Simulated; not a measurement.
# Charge state 0 of Si_Mg in MgO (Fm-3m), part 2 of 2

How does the lattice of MgO (Fm-3m) respond to Si_Mg at charge 0, and which states lie at the filling edge? The model is a cell of 54 host atoms with 1 Mg taken out and 1 Si put in.

Plane-wave PAW DFT, r2SCAN; relaxation and single points of a defect supercell.

So far: The starting structure; Relaxation, r2SCAN.

**3. Single point**

Level of this step: plane-wave PAW DFT, r2SCAN; single point of a neutral defect supercell on the structure relaxed with r2SCAN; PAW set soft_1.

Defect states can disperse in a cell of this size, so the energy is taken again at a 2×2×2 shifted mesh, on the relaxed structure. This run also reports how far each state near the gap is spread.

The sampling is now a 2×2×2 shifted mesh.

q0.point/input.yaml

```yaml
crystal:
  checkpoint: "../q0.relax.run"
  host: checkpoint
basis:
  ecutwfc: 500
  xc_grid: 2
hamiltonian:
  xc: r2scan
  pseudopotentials: { kind: paw, paw: { folder: soft_1 } }
kpoints:
  mp_grid: { grid: [2, 2, 2], shift: [0.5, 0.5, 0.5] }
scf:
  occupations: { method: fermi_dirac, width: 0.01 }
  max_iter: 100
output:
  forces: true
  eigenvalues: true
  charged_corrections:
    epsilon: 3.24
    static_epsilon: 10.37
    defect_position: [0.666667, 0.666667, 0.333333]
  eigenstates: { localisation: true }
  populations: true
  band_densities: [{ bands: [v1, v1] }, { bands: [c1, c1] }]
  write_density: true
  write_potential: true
  volumetric_format: npy
checkpoint:
  read: "../q0.relax.run"
  write: "../q0.point.run"
  compress: false
  write_wavefunctions: false
  write_every: 100000
```

Run with:

```bash
> dft run input.yaml --threads 4 --pin off --max-ram 7536MiB --backend cpu --events-out ev --progress --plain --runs-dir out
```

Numbers of over 12 decimals in the logs are rounded to 6 here.

Log:

```text
[...]
crystal.checkpoint: the structure is that of <dir>, a `relax` run, at its step 18: its result, under r2scan at a charge of 0 e; 54 atoms read, 0 with a starting moment; crystal.structure_sha256 for this input is
[...]
Crystal: 54 atoms, lattice volume = 502.776 Å³
Basis set: ecut = 500 eV, 12675 PW (Γ), exchange–correlation on 144×144×144 points (8 copies of the dense FFT grid, shifted against one another)
Bands: 267, of which v1, the nominal top of the filled ones, is band 213 counted from 1 (212 counted from 0)
Symmetry: 1 space group operations
[...]
k-points: 4 of 8 (time reversal used)
[...]
SCF iter   7: F=-66161.047338 eV  HF=-66161.047338 eV  |F-HF|=2.52e-9  |Δ(HF+E_count)|=   1.99e-8  Δρ=1.58e-6  dr2=9.03e-9  dr2_τ=9.81e-10  ethr=2.35e-11  ⟨swp⟩=11.0  Hψ=6430  notcnv=0
SCF 1 converged in 7 iterations: F = -66161.047338 eV  dr2 = 9.03e-9
[...]
SCF converged after 7 iterations
Free energy (F): -66161.047338 eV
[...]
Internal energy: -66161.047338 eV  (E = F + TS)
E sigma→0 (E₀):  -66161.047338 eV
Fermi energy:    12.904931 eV
[...]
--- Forces (eV/Å), atoms counted from 1 ---
  atom   1  Mg     0.00089879    -0.00187526    -0.03984175
  atom   2  O      0.00582898     0.00278224     0.00642854
  [... 6 atoms left out ...]
  atom   9  Mg     0.04339484    -0.04392310     0.00019057
  [... 18 atoms left out ...]
  atom  28  O     -0.01073312    -0.02045371    -0.16982870
  [... 3 atoms left out ...]
  atom  32  O     -0.02017716    -0.25392861    -0.02030722
  [... 1 atom left out ...]
  atom  34  O      0.23599607     0.01077764     0.04410097
  [... 9 atoms left out ...]
  atom  44  O     -0.16723928    -0.01988959    -0.01112449
  atom  45  Mg     0.03373870    -0.00268350     0.03424423
  atom  46  O      0.01864567     0.15650556     0.01844287
  atom  47  Mg    -0.00047855    -0.04347999     0.04358393
  [... 2 atoms left out ...]
  atom  50  O      0.04453368     0.01105422     0.23556222
  atom  51  Si    -0.10195211     0.12402871    -0.09944577
  [... 3 atoms left out ...]
  max |Σ_I F_I| component: 5.85e-3 eV/Å
--- Band table (eV) ---
[...]
[... further k-points left out ...]
--- Löwdin populations: 54 sites ---
  site symbol       q [e]
     0     Mg      8.4384
     1      O      7.4265
  [... 6 atoms left out ...]
     8     Mg      8.4343
  [... 18 atoms left out ...]
    27      O      7.3781
  [... 3 atoms left out ...]
    31      O      7.1757
  [... 1 atom left out ...]
    33      O      7.1772
  [... 9 atoms left out ...]
    43      O      7.3781
    44     Mg      8.4344
    45      O      7.3788
    46     Mg      8.4343
  [... 2 atoms left out ...]
    49      O      7.1773
    50     Si      3.4356
  [... 3 atoms left out ...]
  spilling = 0.008610 (of n_electrons = 426.000000)
--- Band densities, each state counted as filled ---
  window                                       electrons  max residual (eV)  cut levels
  bands: [v1, v1]                               2.000000             3.2e-9           0
  bands: [c1, c1]                               2.000000             1.8e-4           0
```

Elapsed: 63 s, on 4 threads of Arm Neoverse V1, shared host; peak memory 3.4 GiB; 4.1 min of CPU time.

In the SCF lines HF is the Harris–Foulkes energy and dr2 the Hartree energy of the density residual, in eV; the loop may stop once dr2 is under the threshold and the program's other checks hold. Hψ counts applications of the Hamiltonian.

Under r2SCAN at a 2×2×2 shifted mesh the largest force component on this structure is 0.25 eV/Å, so it isn't at rest in these settings.

States next to the filling edge at the first k-point, on the run's own zero (eigenstates.tsv). The participation number counts the atoms that a state is spread over, of 54; bands count from 0.

```tsv
spin	band	energy (eV)	occupation	participation	largest share on	share
both	207	7.397	2.00	20.4	O46	0.14
both	208	7.472	2.00	11.3	O46	0.23
both	209	7.481	2.00	15.1	O46	0.16
both	210	7.682	2.00	23.4	O46	0.09
both	211	7.798	2.00	10.6	O44	0.17
both	212	11.543	2.00	5.2	Si51	0.39
both	213	14.085	0.00	47.5	Si51	0.06
both	214	15.250	0.00	15.8	Si51	0.20
both	215	15.445	0.00	11.0	Si51	0.25
both	216	15.873	0.00	28.9	Si51	0.11
both	217	16.092	0.00	48.3	Si51	0.05
```

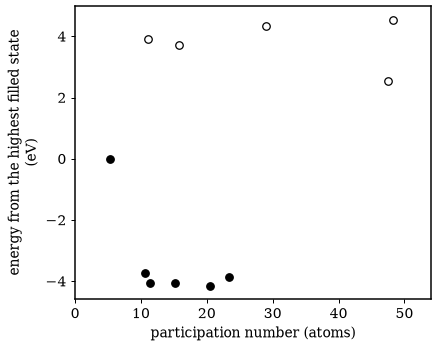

States next to the filling edge at the first k-point: energy against spread. Filled marks are occupied, open marks empty.

Under r2SCAN at the first k-point of a 2×2×2 shifted mesh, the highest filled state is spread over 5 of 54 atoms, and the lowest empty one, 2.54 eV above it, is spread over 47 of 54 atoms.

Valence electrons by atom (Löwdin), nearest atoms first, with the excess over far atoms of the same element, which can also hold differences between inequivalent host sites (the log counts sites from 0):

```tsv
atom	distance from the centre (Å)	electrons	excess
Si51	0.31	3.436	-
O50	2.03	7.177	-0.249
O32	2.03	7.176	-0.251
O34	2.04	7.177	-0.249
O44	2.33	7.378	-0.048
O46	2.33	7.379	-0.047
O28	2.33	7.378	-0.048
Mg45	2.88	8.434	-0.002
```

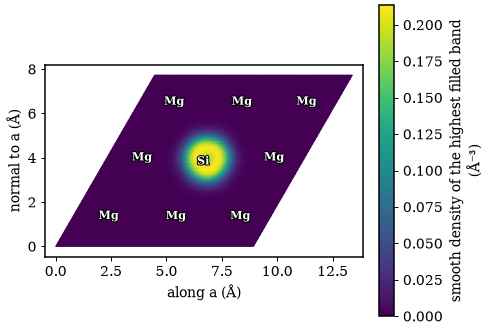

Smooth density of the highest filled band in the ac plane at fractional y = 0.667, through the centre, with atoms of Mg and Si within 0.45 Å of it.

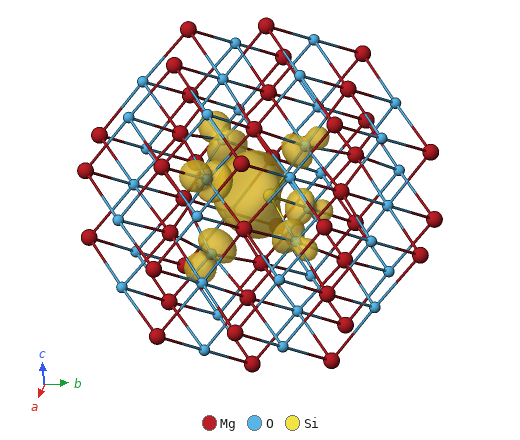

Surface of smooth density of the highest filled band = 0.038 Å⁻³, which holds about 70 % of the integral of its size. Atoms within 5.5 Å of the centre are drawn.

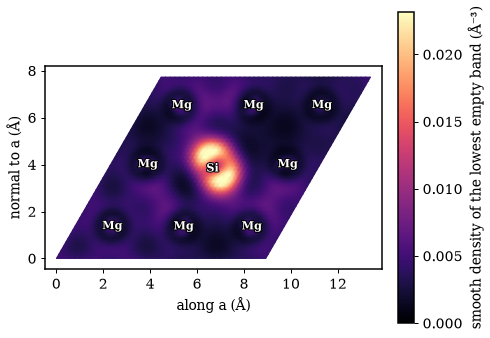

Smooth density of the lowest empty band in the ac plane at fractional y = 0.667, through the centre, with atoms of Mg and Si within 0.45 Å of it.

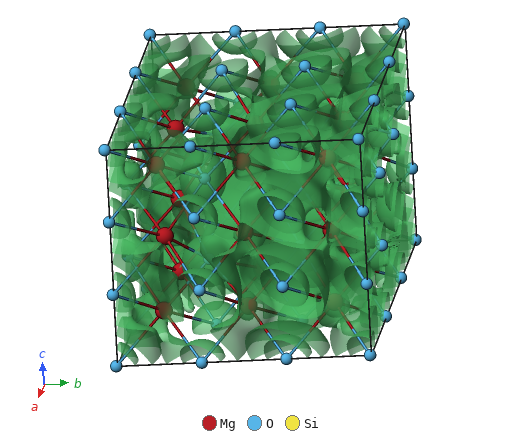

Surface of smooth density of the lowest empty band = 0.0035 Å⁻³, which holds about 70 % of the integral of its size. Bonds to atoms that aren't drawn are left out.

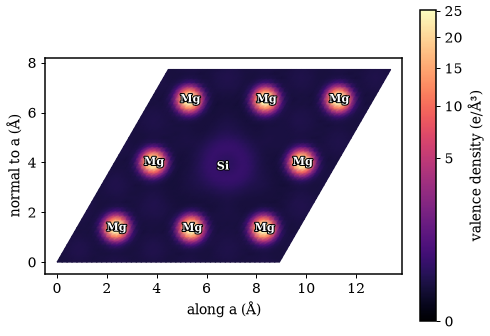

Valence density in the ac plane at fractional y = 0.667, through the centre, with atoms of Mg and Si within 0.45 Å of it. It is the smooth field of the valence electrons, not physical close to the nuclei. The colour scale is stretched toward low values.

From the caveats of place-levels on the r2SCAN run of this state at a 2×2×2 shifted mesh, each cut to its opening words:

- charge 0: its alignment with the host at atomic sites is doubtful: the cell is too small to show whether the defect's potential has decayed: take a larger one
- charge 0: the far atoms show a dipole or second moment of the defect's charge, for which the correction takes or leaves out 0.404 eV: further moments aren't read, and [...]

**4. What came out**

| Property | Result |
| --- | --- |
| charge | 0 |
| total moment | none, the run has no spin polarisation |
| energy gained in the first finished relaxation of this state as set up | 1.22 eV, from the randomly displaced start |
| largest displacement from the ideal sites | 0.31 Å |
| neighbours of Si51 | O 1.85, O 1.86, O 1.86, O 2.52, O 2.52, O 2.52 Å |
| move of Si51 off its site | 0.31 Å |
| highest filled state at the first k-point | spread over 5 of 54 atoms |
| lowest empty state at the first k-point | 2.54 eV above it, spread over 47 of 54 atoms |

**Reading.** At charge 0 the cell relaxes by 1.22 eV from its start (a figure that depends in part on that start) in its first finished relaxation; after the last one (r2SCAN) atoms stand up to 0.31 Å from the ideal sites; at the first k-point the highest filled state is spread over 5 of 54 atoms and the lowest empty one lies 2.54 eV above it. place-levels (r2SCAN) holds charge 0 at 0 μB, and puts (+1/0) at 4.32 eV (no change of the lowest state) and (0/−1) at 5.72 eV (with band filling) above the valence top, with a gap of 5.68 eV. The energy fell by 1.221 eV from the randomly displaced start; against the sites as typed, Si51 ends farthest off, by 0.31 Å, once the mean shift is taken out. Keep in mind: the images are only 8.9 Å apart; r2SCAN makes the gap too small and tends to spread out bound carriers; force components of up to 0.25 eV/Å remain in a run at the final settings.

[Logs are printed without paths, hosts, clocks, repeated set-up lines and the standing remarks that a program may print on its own settings, such as how far it seeks lower states.]

[Hosts, paths, dates, database ids (printed as entryN), source tags and the programs' standing remarks are cut or masked in the printed files.]

[A defect's name tells the site on which it was built; relaxed atoms can leave that site.]

[For some hosts the program warned that the k-mesh of the response run may be too coarse for force constants and the static dielectric constant; such warnings are not shown here.]
